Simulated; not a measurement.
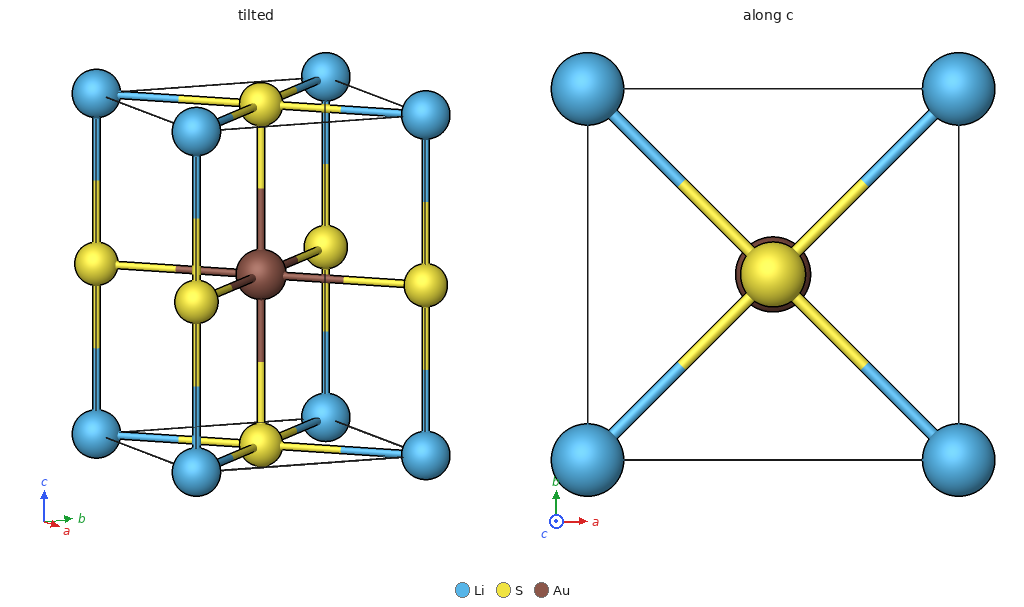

Structure drawing (ball-and-stick), viewed slightly off an axis and along the c axis. The parallelepiped is the conventional unit cell. Cell: a = 3.66 Å, b = 3.66 Å, c = 5.05 Å, α = 90.00°, β = 90.00°, γ = 90.00°.

It goes back to a structure type filled with these elements by a generator (whether the compound takes this form wasn't checked). Earlier steps of the study may have refined or changed the cell and positions. The program was used for an electronic-structure calculation on it.

Summary of the structure:

Answer. The stoichiometry is LiAuS2. The structure has P4/mmm (No. 123) symmetry and a primitive tetragonal lattice. In the cell are 1 Li, 1 Au, 2 S, which makes 1 formula unit. Li is coordinated by six S in an octahedral arrangement at about 2.5 to 2.6 Å. Au is linked to six S in an octahedral arrangement at about 2.5 to 2.6 Å. S takes two kinds of site: 1c with four Li and two Au in an octahedral arrangement (about 2.6 Å to Li, 2.5 Å to Au); 1b with four Au and two Li in an octahedral arrangement (about 2.6 Å to Au, 2.5 Å to Li). The bonds build a three-dimensional framework.

Run with an electronic-structure code, DFT PBE, scalar-relativistic, plane waves, PAW and these settings: E_cut = 420 eV, k-mesh 12×12×10, Gaussian smearing of 0.1 eV, no spin polarisation.

Classify it as metallic or gapped, with the value.

Answer. A metal: bands cross the Fermi level.

What net charge does each kind of atom have (Bader)?

Answer. Li +0.88 e; Au +0.36 e; S -0.74 to -0.49 e.

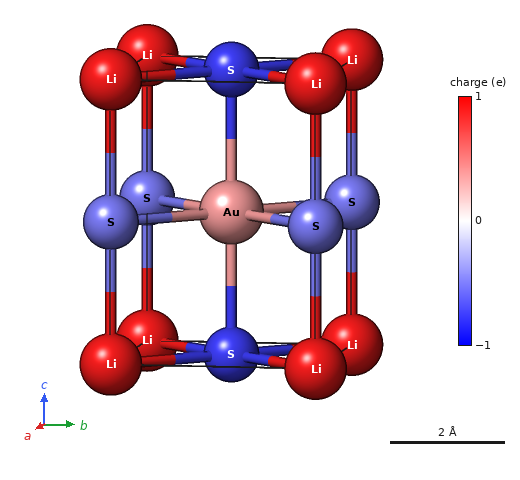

The atoms coloured by those charges. The run's cell of 4 atoms is drawn.

Are forces and stress small enough to call this relaxed?

Answer. Yes. All forces vanish to within 0.01 eV/Å. The pressure is 0.0 GPa, close to zero.

Timing: the PBE single point behind this (4 atoms in its input) took 1.7 min (wall time) on one thread of Arm Neoverse N1, with a peak memory of 0.59 GiB. The command was `dft run input.yaml --threads 1 --pin off --max-ram 2048MiB --backend cpu --events-out ev --progress --plain --runs-dir out`. The host was shared, so the time is rough. The program was a development build.
